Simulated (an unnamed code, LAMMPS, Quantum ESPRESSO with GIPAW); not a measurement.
# Si11Ca4O26: from melt to NMR spectrum

Which local units give which NMR lines? A small periodic model is made and every site computed. The system is a silicate glass of 41 atoms, Si11Ca4O26. Measured values for like units in real glasses exist for 29Si in Q3, 29Si in Q2 and 29Si in Q4; they stand at the end.

Report form: the programs' logs are mostly left out.

## Step 1: A classical quench

A disordered network takes many picoseconds of dynamics to form, which is cheap only with a classical potential.

11 SiO2 and 4 CaO are placed at random in a cube, melted at 4000 K and cooled at 20 K/ps under a pair potential with partial charges, then annealed from 600 K and put through a short minimisation. The parameters are a working set for making starting structures, not a validated force field for this composition.

File glass.data:

```
glass

41 atoms
3 atom types

0 8.4296 xlo xhi
0 8.4296 ylo yhi
0 8.4296 zlo zhi

Masses

1 28.085 # Si
2 40.078 # Ca
3 15.999 # O

Atoms # charge

1 1 2.4000 0.2922 1.7443 7.7379
2 1 2.4000 0.2130 6.0465 7.1027
3 1 2.4000 4.5729 1.8246 5.0200
4 1 2.4000 5.5365 8.2348 4.8351
5 1 2.4000 6.4919 6.9605 3.4422
6 1 2.4000 3.7444 2.3542 6.6775
7 1 2.4000 0.0570 1.5530 2.8169
8 1 2.4000 1.7497 3.2814 6.6383
9 1 2.4000 4.0064 0.1890 3.1854
10 1 2.4000 7.5822 3.8263 7.8541
11 1 2.4000 5.8578 0.8582 6.3711
12 2 1.2000 4.7580 4.9204 1.2907
13 2 1.2000 2.0293 0.3553 3.6631
14 2 1.2000 0.7077 1.0345 0.9148
15 2 1.2000 2.2684 1.3356 5.6275
16 3 -1.2000 2.0177 3.4830 3.4945
17 3 -1.2000 5.2918 3.4990 2.7983
18 3 -1.2000 3.0313 5.3311 5.0014
19 3 -1.2000 7.1363 2.3791 4.8290
20 3 -1.2000 4.7271 2.9109 0.3325
21 3 -1.2000 7.1820 0.9575 8.2542
22 3 -1.2000 7.6800 6.4747 1.3731
23 3 -1.2000 6.0009 5.5538 4.7455
24 3 -1.2000 0.8720 5.2408 5.3441
[... 14 lines left out ...]
39 3 -1.2000 7.2325 0.6180 4.2054
40 3 -1.2000 3.7754 2.9001 3.5644
41 3 -1.2000 6.1482 7.1753 6.3033
```

File in.glass:

```
units metal
atom_style charge
boundary p p p
read_data glass.data
pair_style hybrid/overlay coul/dsf 0.25 8.0 pedone 5.5
pair_coeff * * coul/dsf
pair_coeff 1 1 pedone 0 1 1 20 # Si-Si
pair_coeff 1 2 pedone 0 1 1 20 # Si-Ca
pair_coeff 1 3 pedone 0.340554 2.0067 2.1 1 # Si-O
pair_coeff 2 2 pedone 0 1 1 20 # Ca-Ca
pair_coeff 2 3 pedone 0.030211 2.241334 2.923245 5 # Ca-O
pair_coeff 3 3 pedone 0.042395 1.379316 3.618701 22 # O-O
neigh_modify every 1 delay 0 check yes one 4000
minimize 1e-6 1e-6 300 3000
reset_timestep 0
timestep 0.001
velocity all create 4000 4021 mom yes rot yes
thermo_style custom step temp pe press vol density
thermo 5000
fix 1 all nvt temp 4000 4000 0.1
run 20000
unfix 1
timestep 0.002
thermo 7708
dump 1 all custom 18500 quench.dump id type xs ys zs
dump_modify 1 sort id
fix 2 all nvt temp 4000 300 0.1
run 92500
unfix 2
undump 1
thermo 2500
fix 3 all npt temp 600 300 0.1 iso 1.0 1.0 1.0
run 15000
unfix 3
fix 4 all box/relax iso 0.0
minimize 1e-10 1e-8 2000 20000
write_dump all custom final.dump id type xs ys zs modify sort id
```

Command:

```console
lmp -in in.glass -log none -nocite
```

## Step 2: Relaxation by DFT

Shieldings move by ppm for hundredths of an ångström, so the atoms must first be relaxed by DFT. Cell and atoms are free.

This step: DFT, PBE, plane waves, PAW, scalar-relativistic, relaxation; PAW set soft_1 (unnamed code).

File input.yaml:

```yaml
crystal:
  lattice:
    - [8.2132333855, 0.0, 0.0]
    - [0.0, 8.2132333855, 0.0]
    - [0.0, 0.0, 8.2132333855]
  atoms:
    - { symbol: Si, position: [0.198077, 0.598813, 0.841425] }
    - { symbol: Si, position: [0.944265, 0.35882, 0.932333] }
    - { symbol: Si, position: [0.653407, 0.562673, 0.016943] }
    - { symbol: Si, position: [0.111185, 0.701135, 0.478986] }
    - { symbol: Si, position: [0.623729, 0.120698, 0.342456] }
    - { symbol: Si, position: [0.834161, 0.81109, 0.259208] }
    - { symbol: Si, position: [0.411881, 0.605188, 0.278675] }
    - { symbol: Si, position: [0.082953, 0.095678, 0.176608] }
[... 29 atom lines left out ...]
    - { symbol: O, position: [0.479803, 0.524776, 0.105476] }
    - { symbol: O, position: [0.929593, 0.71601, 0.410285] }
    - { symbol: O, position: [0.06359, 0.517922, 0.959695] }
    - { symbol: O, position: [0.200462, 0.873393, 0.498624] }
  symmetry: { detect: false }
kpoints:
  mp_grid: { grid: [2, 2, 2] }
scf:
  occupations: { method: fermi_dirac, width: 0.05 }
hamiltonian:
  xc: pbe
  pseudopotentials: { kind: paw, paw: { folder: soft_1 } }
output:
  forces: true
  stress: true
relax:
  f_tol: 0.04
  max_steps: 160
  escape_saddle: false
  cell: { stress_tol: 0.4, fix: [] }
```

Command:

```console
dft run input.yaml --threads 4 --pin off --max-ram 14336MiB --backend cpu --events-out ev --progress --plain --runs-dir out
```

Elapsed: 3.6 min, on 4 threads of Arm Neoverse V1, shared host; peak memory 2.1 GiB.

Step by step:

```csv
step,energy less that of the first step (eV),largest force component (eV/Å),pressure (GPa),volume (Å³)
1,0.0000,3.0833,5.80,554.04
2,-1.7346,2.1723,3.89,551.20
3,-2.4362,1.0825,0.29,559.45
4,-2.6382,1.4121,0.95,546.30
5,-2.7983,0.1466,-0.20,554.13
6,-2.8055,0.2954,0.32,551.99
7,-2.8568,0.1586,0.16,552.22
8,-2.8913,0.1353,-0.14,553.81
9,-2.8631,0.3757,-0.21,553.93
10,-2.9132,0.1027,-0.10,554.38
11,-2.9192,0.1133,-0.02,554.58
12,-2.9191,0.0844,-0.05,556.38
13,-2.9249,0.0776,0.05,555.25
14,-2.9266,0.0301,0.00,555.16
15*,-2.9666,0.0298,0.11,555.16
```

Relaxation steps marked * repeat the geometry before them on a plane-wave basis chosen anew for their cell, so energy and pressure can jump there. Relaxation step 9 was tried and not accepted.

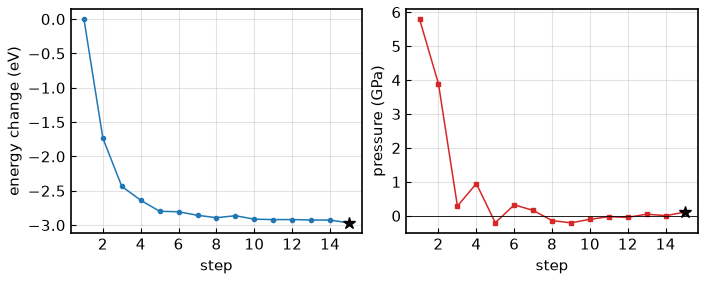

Energy and pressure along the relaxation. Stars mark steps on a basis chosen anew.

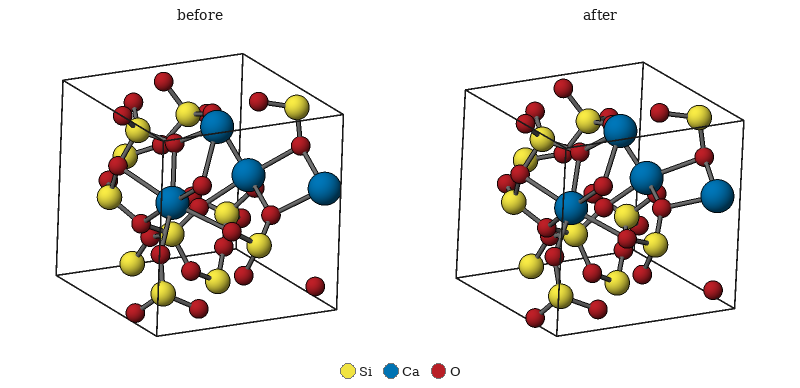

Before and after, at one scale. Bonds to atoms that aren't drawn are left out.

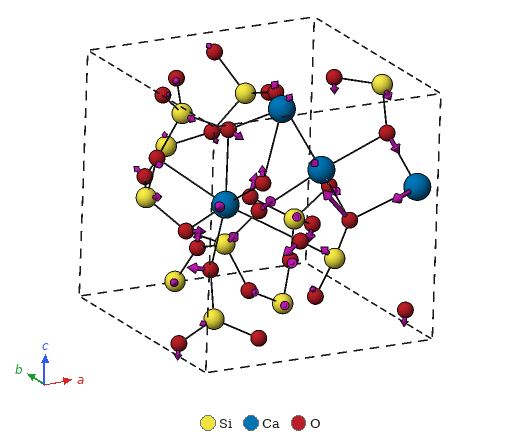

Displacements in the relaxation, exaggerated, measured against the changing cell; the longest in the cell stands for 0.62 Å. Bonds to atoms that aren't drawn are left out. Some periodic images of atoms are drawn too.

| cell as run | before | after | change |
| --- | --- | --- | --- |
| a (Å) | 8.213 | 8.211 | -0.0 % |
| b (Å) | 8.213 | 8.484 | +3.3 % |
| c (Å) | 8.213 | 7.985 | -2.8 % |
| α (°) | 90.00 | 92.99 | +3.3 % |
| β (°) | 90.00 | 90.03 | +0.0 % |
| γ (°) | 90.00 | 87.89 | -2.3 % |
| volume (Å³/atom) | 13.51 | 13.54 | +0.2 % |

The atoms that moved most (Å, as changes of fractional coordinates times the final cell):

```csv
atom,dx,dy,dz,length
O24,-0.412,0.015,0.468,0.624
O34,0.377,0.278,0.026,0.469
Ca14,-0.387,-0.137,-0.076,0.417
O22,0.135,-0.073,-0.252,0.295
O18,-0.258,-0.061,-0.126,0.293
O25,0.134,0.109,0.235,0.291
Ca13,-0.205,-0.196,0.057,0.289
O29,-0.273,0.061,0.048,0.284
```

## Step 3: Electric field gradients

Quadrupolar couplings follow from the ground-state density, with its shape near the nuclei restored by PAW, so they come from a single point.

This step: DFT, PBE, plane waves, PAW, scalar-relativistic, field gradients; PAW set soft_1, on the relaxed atoms.

File input.yaml:

```yaml
crystal:
  lattice:
    - [8.20993745, 0.15354425, 0.00023114]
    - [0.15354425, 8.4796992, -0.21439123]
    - [0.00023114, -0.21439123, 7.98245639]
  atoms:
    - { symbol: Si, position: [0.20467542, 0.58161909, 0.8370629] }
    - { symbol: Si, position: [0.95616316, 0.35833104, 0.91120571] }
[... 33 atom lines left out ...]
    - { symbol: O, position: [0.40274204, 0.80108341, 0.22496003] }
    - { symbol: O, position: [0.25514992, 0.75181506, 0.92503455] }
    - { symbol: O, position: [0.49447356, 0.52895992, 0.09871115] }
    - { symbol: O, position: [0.94738583, 0.71792049, 0.3955906] }
    - { symbol: O, position: [0.06510569, 0.51351362, 0.96125555] }
    - { symbol: O, position: [0.19077232, 0.88183597, 0.50955103] }
  symmetry: { detect: false }
kpoints:
  mp_grid: { grid: [2, 2, 2] }
scf:
  occupations: { method: fixed }
hamiltonian:
  xc: pbe
  pseudopotentials: { kind: paw, frozen_core: stored, paw: { folder: soft_1 } }
output:
  forces: true
  stress: true
  efg: { quadrupole_moments_barn: { Ca: -0.0408, O: -0.02558 } }
  write_density: true
  write_potential: true
  elf: true
  volumetric_format: npy
```

Run time: 29 s. Hardware: 4 threads; peak memory 2.1 GiB.

The largest coupling is 7.9 MHz, on Ca12 (Ca[6]).

## Step 4: Ground state in pw.x

The magnetic response is built on the occupied wave functions of its own program, converged tightly since errors pass straight into the currents. One k-point at (¼, ¼, ¼) stands for the zone, which converges faster than Γ at the same cost.

A patched development version of Quantum ESPRESSO. The PAW files were made with ld1.x from the pslibrary 1.0.0 recipes, with GIPAW reconstruction switched on.

File scf.in:

```
&control
  calculation = 'scf'
  prefix = 'x'
  outdir = './tmp/'
  pseudo_dir = './'
/
&system
  ibrav = 0
  nat = 41
  ntyp = 3
  ecutwfc = 50
  ecutrho = 330
  nbnd = 120
  nosym = .true.
/
&electrons
  conv_thr = 1.0d-09
  mixing_beta = 0.7
  electron_maxstep = 100
/
ATOMIC_SPECIES
  Si 28.085 Si.pbe-n-kjpaw_psl.1.0.0-gipaw.UPF
  Ca 40.078 Ca.pbe-spn-kjpaw_psl.1.0.0-gipaw.UPF
  O 15.999 O.pbe-n-kjpaw_psl.1.0.0-gipaw.UPF
CELL_PARAMETERS angstrom
  8.20993745 0.15354425 0.00023114
  0.15354425 8.47969920 -0.21439123
  0.00023114 -0.21439123 7.98245639
ATOMIC_POSITIONS crystal
  Si 0.20467542 0.58161909 0.83706290
  Si 0.95616316 0.35833104 0.91120571
  Si 0.66556703 0.57630663 0.00761879
  Si 0.13116790 0.70222512 0.47658260
  Si 0.60753455 0.12524220 0.35766337
  Si 0.84774705 0.82636649 0.25609399
  Si 0.43987241 0.62013471 0.28495836
  Si 0.06947937 0.09790148 0.17211833
[... 29 atom lines left out ...]
  O 0.49447356 0.52895992 0.09871115
  O 0.94738583 0.71792049 0.39559060
  O 0.06510569 0.51351362 0.96125555
  O 0.19077232 0.88183597 0.50955103
K_POINTS crystal
  1
  0.25 0.25 0.25 1
```

Command:

```console
mpirun -np 4 pw.x -in scf.in > scf.out
```

## Step 5: GIPAW: job nmr

Linear response to a magnetic field of long wavelength gives the induced current, and from it the shielding tensor of every atom at once.

File nmr.in:

```
&inputgipaw
  job = 'nmr'
  prefix = 'x'
  tmp_dir = './tmp/'
  restart_mode = 'from_scratch'
  verbosity = 'low'
  q_gipaw = 0.01
  spline_ps = .true.
  conv_threshold = 1.0d-12
  use_nmr_macroscopic_shape = .false.
  pawproj(1) = .true.
  pawproj(2) = .true.
  pawproj(3) = .true.
/
```

Command:

```console
mpirun -np 4 gipaw.x -in nmr.in > nmr.out
```

This build of gipaw.x prints that it isn't audited and that its numbers are no references by themselves.

The f-sum rule, a check on cutoff and mesh, is missed by at most 0.066 electrons on its diagonal, or 0.002 an atom. Its off-diagonal terms don't vanish on a single k-point.

## Step 6: Sites, surroundings and shifts

To read the numbers as a spectroscopist would, each atom is sorted by its first and second neighbours.

Shifts follow from reference lines fitted to measured solids with this functional and these files. 29Si: δ = (307.6 − σ) / 1.246, zero at TMS, fitted to 11 measured sites in Al2Si2O5(OH)4, Al2SiO5, BaSiO3, Li2Si2O5, LiAlSi2O6, Mg3Si4O10(OH)2, Na2Si2O5, SiO2 and SrLi2SiO4 and others, with a scatter of 1.4 ppm (standard error over the points kept). Those crystals were relaxed in atoms and cell by the unnamed code on the PAW set used for this model (soft_1). The σ that goes into the line is σ_iso plus the shape term of a spherical sample, 7.9 ppm here. No line is used for 43Ca: fewer than four measured compounds were at hand. The silicon line rests on four-coordinate oxides alone. Of the shifts, some of 29Si (fitted from -108.5 to -68 ppm) lie beyond the fitted range, where the error can exceed the scatter.

The shieldings hold no macroscopic shape term. Neighbours count within bond cut-offs, each next neighbour once, also across a shared edge; Qn counts bridges to any network cation, and angles are those at anions between two network cations; modifiers count anions within a fixed reach (Li 2.6, Na and Ca 3.0, Sr 3.2, Ba 3.4, K 3.45 Å to O), and bonds to H stay out of an anion's mean; (×n) marks like atoms. Qn is a tetrahedron with n bridging anions; a number in brackets is a coordination number. C_Q is for 17O and 43Ca.

| atom | surroundings | further | mean bond (Å) | bridge angle (°) | σ_iso (ppm) | span (ppm) | δ_iso (ppm) | C_Q (MHz) | η_Q |
| --- | --- | --- | --- | --- | --- | --- | --- | --- | --- |
| Si1 | Q3 | next 3 Si | 1.649 | 142 | 418.6 | 101.0 | -95.4 | - | - |
| Si2 | Q3 | next 3 Si | 1.637 | 142 | 419.4 | 65.2 | -96.1 | - | - |
| Si3 | Q4 | next 4 Si | 1.638 | 139 | 422.6 | 31.5 | -98.7 | - | - |
| Si4 | Q4 | next 4 Si | 1.644 | 137 | 420.1 | 10.0 | -96.7 | - | - |
| Si5 | Q2 | next 2 Si | 1.652 | 142 | 420.0 | 157.5 | -96.6 | - | - |
| Si6 | Q4 | next 4 Si | 1.636 | 151 | 435.7 | 27.8 | -109.2 | - | - |
| Si7 | Q3 | next 3 Si | 1.654 | 127 | 417.7 | 141.5 | -94.8 | - | - |
| Si8 | Q3 | next 3 Si | 1.641 | 147 | 424.9 | 108.1 | -100.5 | - | - |
| Si9 | Q3 | next 3 Si | 1.640 | 131 | 416.2 | 150.6 | -93.6 | - | - |
| Si10 | Q3 | next 3 Si | 1.636 | 136 | 411.3 | 80.0 | -89.6 | - | - |
| Si11 | Q4 | next 4 Si | 1.635 | 140 | 426.3 | 18.2 | -101.6 | - | - |
| Ca12 | Ca[6] | - | 2.487 | - | 1120 | 178 | - | 7.90 | 0.88 |
| Ca13 | Ca[7] | - | 2.519 | - | 1097 | 102 | - | 4.29 | 0.82 |
| Ca14 | Ca[6] | - | 2.440 | - | 1078 | 157 | - | 4.84 | 0.21 |
| Ca15 | Ca[5] | - | 2.469 | - | 1108 | 141 | - | -7.09 | 0.66 |
| O16 | bridging Si-O-Si | near 1 Ca | 1.667 | 128 | 171.1 | - | - | -4.98 | 0.74 |
| O17 | bridging Si-O-Si | near 1 Ca | 1.666 | 143 | 182.3 | - | - | -5.84 | 0.27 |
| O18 | bridging Si-O-Si | near 1 Ca | 1.661 | 136 | 165.4 | - | - | -5.34 | 0.59 |
| O19 | bridging Si-O-Si | near 1 Ca | 1.655 | 131 | 175.3 | - | - | -5.27 | 0.54 |
| O20 | non-bridging Si-O | near 2 Ca | 1.606 | - | 116.0 | - | - | -3.51 | 0.06 |
| O21 | bridging Si-O-Si | near 1 Ca | 1.656 | 134 | 180.7 | - | - | -5.59 | 0.68 |
| O22 | non-bridging Si-O | near 3 Ca | 1.617 | - | 116.8 | - | - | -3.29 | 0.15 |
| O23 | non-bridging Si-O | near 1 Ca | 1.577 | - | 113.3 | - | - | -3.31 | 0.29 |
| O24 | non-bridging Si-O | near 2 Ca | 1.628 | - | 88.0 | - | - | -3.05 | 0.18 |
| O25 | bridging Si-O-Si | near 1 Ca | 1.675 | 149 | 185.8 | - | - | -6.23 | 0.26 |
| O26 | bridging Si-O-Si | near 1 Ca | 1.688 | 126 | 175.6 | - | - | -5.72 | 0.62 |
| O27 | bridging Si-O-Si | - | 1.624 | 167 | 201.0 | - | - | -6.70 | 0.13 |
| O28 | non-bridging Si-O | near 2 Ca | 1.602 | - | 102.0 | - | - | -2.55 | 0.82 |
| O29 | non-bridging Si-O | near 2 Ca | 1.601 | - | 139.4 | - | - | -3.70 | 0.38 |
| O30 | bridging Si-O-Si | - | 1.631 | 132 | 178.8 | - | - | -5.43 | 0.42 |
| O31 | bridging Si-O-Si | - | 1.639 | 141 | 191.7 | - | - | -6.05 | 0.11 |
| O32 | bridging Si-O-Si | - | 1.619 | 176 | 205.0 | - | - | -7.05 | 0.10 |
| O33 | non-bridging Si-O | near 1 Ca | 1.567 | - | 139.6 | - | - | -3.01 | 0.37 |
| O34 | non-bridging Si-O | near 1 Ca | 1.567 | - | 107.6 | - | - | -3.42 | 0.54 |
| O35 | bridging Si-O-Si | near 1 Ca | 1.650 | 134 | 189.7 | - | - | -5.27 | 0.60 |
| O36 | bridging Si-O-Si | - | 1.639 | 135 | 166.6 | - | - | -5.95 | 0.17 |
| O37 | bridging Si-O-Si | - | 1.636 | 159 | 203.7 | - | - | -6.87 | 0.10 |
| O38 | bridging Si-O-Si | near 1 Ca | 1.674 | 119 | 164.9 | - | - | -5.85 | 0.72 |
| O39 | bridging Si-O-Si | - | 1.660 | 138 | 199.9 | - | - | -5.96 | 0.34 |
| O40 | bridging Si-O-Si | - | 1.653 | 124 | 180.6 | - | - | -5.25 | 0.33 |
| O41 | bridging Si-O-Si | near 1 Ca | 1.652 | 141 | 191.0 | - | - | -5.74 | 0.41 |

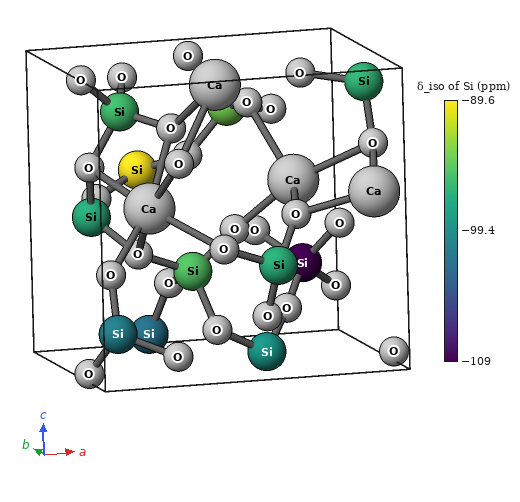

The Si atoms coloured by δ_iso. Bonds to atoms that aren't drawn are left out. Some periodic images of atoms are drawn too.

Gathered by surroundings (P_Q = |C_Q| (1 + η²/3)^½):

```csv
nucleus,surroundings,atoms,scale,mean (ppm),range (ppm),mean P_Q (MHz)
29Si,Q3,6,δ_iso,-95.0,-100.5 to -89.6,-
29Si,Q2,1,δ_iso,-96.6,-,-
29Si,Q4,4,δ_iso,-101.5,-109.2 to -96.7,-
17O,non-bridging Si-O,8,σ_iso,115.3,88.0 to 139.6,3.31
17O,bridging Si-O-Si,18,σ_iso,183.8,164.9 to 205.0,6.02
43Ca,Ca[7],1,σ_iso,1097,-,4.74
43Ca,Ca[6],2,σ_iso,1099,1078 to 1120,6.87
43Ca,Ca[5],1,σ_iso,1108,-,7.60
```

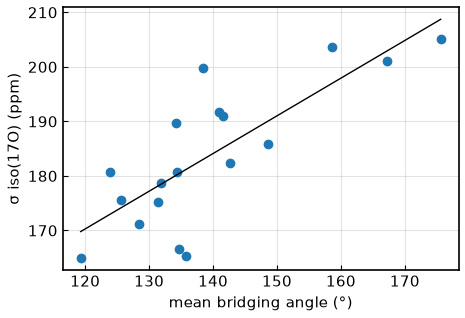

σ_iso of the bridging Si-O-Si sites against their mean bridging angle, with a straight-line fit.

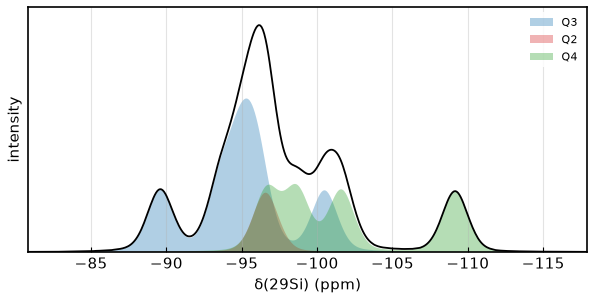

Simulated spectrum: 29Si MAS at 25 kHz, 14.1 T (119.4 MHz), lines broadened by 2 ppm; rigid lattice, with dipolar and J couplings left out. Well-separated maxima, weaker and overlapping ones left out (ppm: height): -89.6: 0.28, -96.1: 1.00, -100.9: 0.45, -109.2: 0.27.

## Step 7: Beside measured glasses

The compositions differ from the model's, so these are comparisons of like units and no test of the model as a whole.

```csv
nucleus,unit,quantity,"model, mean",atoms,measured,in,source
29Si,Q3,δ_iso,-95.0 ppm,6,-90 ppm,CaO–SiO2−(P2O5) glasses,"“Local structures of mesoporous bioactive glasses and their surface alterations in vitro: inferences from solid-state nuclear magnetic resonance” (2012; pmc:3270387), quoting earlier work"
29Si,Q2,δ_iso,-96.6 ppm,1,-83 ppm,CaO–SiO2−(P2O5) glasses,"“Local structures of mesoporous bioactive glasses and their surface alterations in vitro: inferences from solid-state nuclear magnetic resonance” (2012; pmc:3270387), quoting earlier work"
29Si,Q4,δ_iso,-101.5 ppm,4,-102.9 ppm,70 SiO2–8 MgO–10 CaO–12 Na2O,“Vibrational disorder and densification-induced homogenization of local elasticity in silicate glasses” (2021; pmc:8712522)
```

## Step 8: Outcome

```json
{
  "non-bridging anions per network cation": "0.73",
  "29Si in Q3": "6 atoms, mean δ_iso -95.0 ppm",
  "29Si in Q2": "1 atom, mean δ_iso -96.6 ppm",
  "29Si in Q4": "4 atoms, mean δ_iso -101.5 ppm",
  "17O, non-bridging Si-O": "8 atoms, mean σ_iso 115.3 ppm, mean P_Q 3.31 MHz",
  "17O, bridging Si-O-Si": "18 atoms, mean σ_iso 183.8 ppm, mean P_Q 6.02 MHz",
  "43Ca, Ca with 7 neighbours": "1 atom, mean σ_iso 1097 ppm, mean P_Q 4.74 MHz",
  "43Ca, Ca with 6 neighbours": "2 atoms, mean σ_iso 1099 ppm, mean P_Q 6.87 MHz",
  "43Ca, Ca with 5 neighbours": "1 atom, mean σ_iso 1108 ppm, mean P_Q 7.60 MHz"
}
```

The 41 atoms fall into 8 classes of surroundings; 29Si covers δ_iso -109.2 to -89.6 ppm over Q3, Q2 and Q4. The mean 29Si shift doesn't fall clearly at every step from Q2 to Q4 here (+1.6 and -6.5 ppm per bridge), as the usual order would have it; the classes hold few atoms. Non-bridging oxygens have smaller couplings than bridging ones (mean P_Q 3.3 against 6.0 MHz), as their bonds to the modifiers are more ionic. Over the 18 sites of class bridging Si-O-Si, σ_iso rises with the mean bridging angle, by 0.69 ppm for each degree (correlation +0.78). The cell grew by 0.2 % in volume. Of the shifts compared, 29Si in Q2 lies farthest from the measured value, by 13.6 ppm, and 29Si in Q4 nearest, by 1.4 ppm. The shares of structural units belong to this one small cell, cooled at 20 K/ps, and are not those of a real glass; strain and the lack of motion tend to raise C_Q of tetrahedral and modifier sites. In tests on four oxide crystals this set-up gave field gradients 4 to 9 % above those of a second PAW code at oxygen, and 6 % below at Al in corundum. Semilocal functionals place the empty d states of Ca too low, which deshields neighbouring O and F too much. The response used a single k-point, (¼, ¼, ¼). In tests on three oxide cells of about 25 atoms that left errors of 1 to 3.5 ppm on Si and Al, under 1 ppm on B, Li and H and 5 to 12 ppm on O (r.m.s., against a shifted 2×2×2 mesh); other nuclei were not tested. Spans missed by up to 10 ppm on Si and Al and by tens of ppm on O, so none are given for anions.

[Logs are printed without paths, hosts, clocks, repeated set-up lines and the standing remarks that a program may print on its own settings, such as how far it seeks lower states.]

[Hosts, paths, dates, database ids (printed as entryN), source tags and the programs' standing remarks are cut or masked in the printed files.]

[Where a shifted k mesh is named, it is that of the shielding runs; field gradients and relaxations by the unnamed code can have run on the unshifted mesh.]

[This study's Quantum ESPRESSO runs used a patched development version (8.0dev).]
